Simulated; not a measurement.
# Phonon branches of InRh

InRh, cubic, space group Pm3̄m (No. 221), with a = 3.189 Å. Frequencies computed with PBEsol by density-functional perturbation theory on 4 × 4 × 4 wavevectors (a plane-wave cutoff of 420 eV and 16 × 16 × 16 k-points), at the computed lattice constants. The density of states beside it is slightly smoothed.

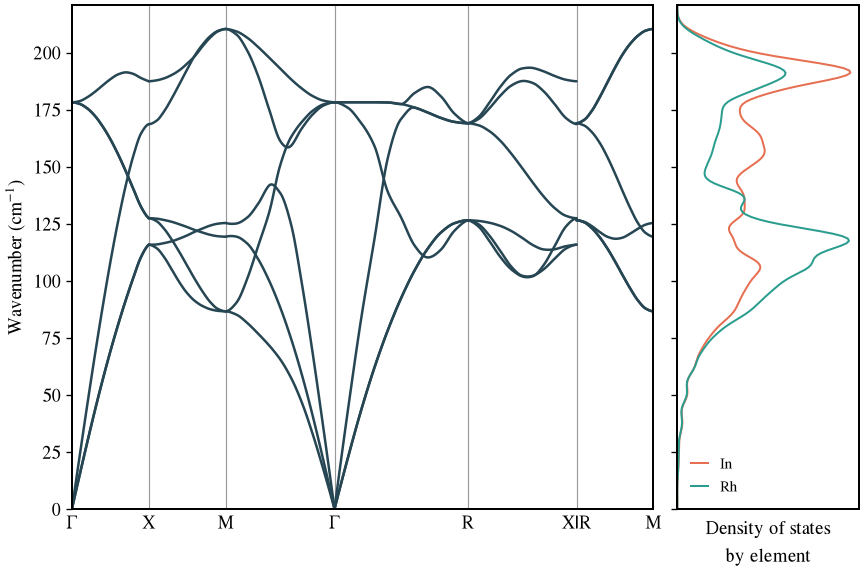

The top of the dispersion is 210 cm⁻¹, reached at M. Half of the modes lie below 133 cm⁻¹, and the density of states is highest near 191 cm⁻¹. The slopes of the acoustic branches next to Γ give speeds of sound towards X of 2.8 km/s for the two transverse waves and 4.4 km/s for the longitudinal one. Along Γ–X, for example, the two lowest branches coincide: they are the transverse acoustic pair, which reaches 116 cm⁻¹ at X. At 300 K the thermal energy kT corresponds to 209 cm⁻¹; the harmonic heat capacity then reaches 96 % of the classical 3R per mole of atoms. The zero-point energy comes to 25.6 meV per atom.

The run (DFPT phonons, PBEsol, InRh, 2 atoms, k-mesh 16×16×16, cutoff 420 eV, q-mesh 4×4×4) took 9.7 min on 4 threads of Arm Neoverse V1, shared host.
